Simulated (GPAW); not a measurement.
AgI (F-43m): ε∞ against the local-field cutoff

The size of the dielectric matrix of AgI (F-43m) is raised step by step, on the same bands.

Cell: a, b, c = 4.577, 4.577, 4.577 Å (primitive vectors), 2 atoms.

Method: GPAW 26.7.0, PBE, RPA, k-mesh 9×9×9, Lorentzian half width 0.15 eV.

Launch of the response step: `OMP_NUM_THREADS=1 python df.py`. The series took 3.5 min in all, its band step included, on 1 thread of Arm Neoverse V2, with other jobs on the host.

```
cutoff (eV)  time of the step (s)      ε∞
         20                    12  5.0795
         40                    12  5.0604
         60                    13  5.0484
        100                    20  5.0240
        150                    36       ?
```

The number of plane waves grows as cutoff^(3/2); a common extrapolation takes the result as linear in its inverse.

Working, on the rows shown:

| x = cutoff^(−3/2) (eV^−3/2) | y = ε∞ |
| --- | --- |
| 0.0111803 | 5.0795 |
| 0.00395285 | 5.0604 |
| 0.00215166 | 5.0484 |
| 0.001 | 5.024 |

Means: x̄ = 0.0045712, ȳ = 5.0531. Σ(x − x̄)(y − ȳ) = 0.0002853, Σ(x − x̄)² = 6.267e-05. Slope = 0.0002853 / 6.267e-05 = 4.552; intercept = ȳ − slope · x̄ = 5.0323. The line misses the rows shown by at most 0.013.

Task: Fill in the last column of the withheld row.

Result: At x = 0.00054433 the line gives y = 5.0347. The run gave 5.0161, so the extrapolation is off by 0.019, 29 % of the range in the table. The law describes these rows poorly: it misses even the rows shown by over a tenth of the range.

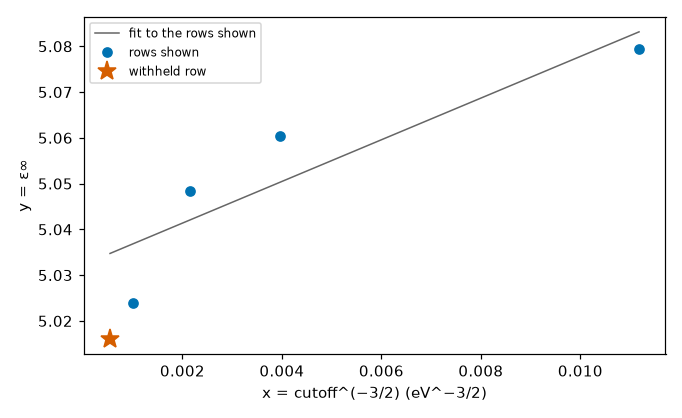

Refitted with all rows, the slope is 5.346 and the intercept 5.0255. The line reaches 5.026 at infinite cutoff, 0.2 % from the last run, while the last two runs differ by 0.16 %. ε∞ moves in steps as shells of reciprocal vectors enter, so the limit is good only to about the larger of these. The cell comes from an older database entry, whose edges can be off by a per cent or so. Excitons are left out; PBE gaps are as a rule too small. The values come from a sum over the points of one k-mesh and carry its error, which grows as the direct gap shrinks. This version of GPAW has incomplete matrix elements in the optical limit, which can lower ε − 1 by up to a tenth where first-row anions or d states rule. Spin-orbit coupling is left out.

[Logs are printed without paths, hosts, clocks, repeated set-up lines and the standing remarks that a program may print on its own settings, such as how far it seeks lower states.]
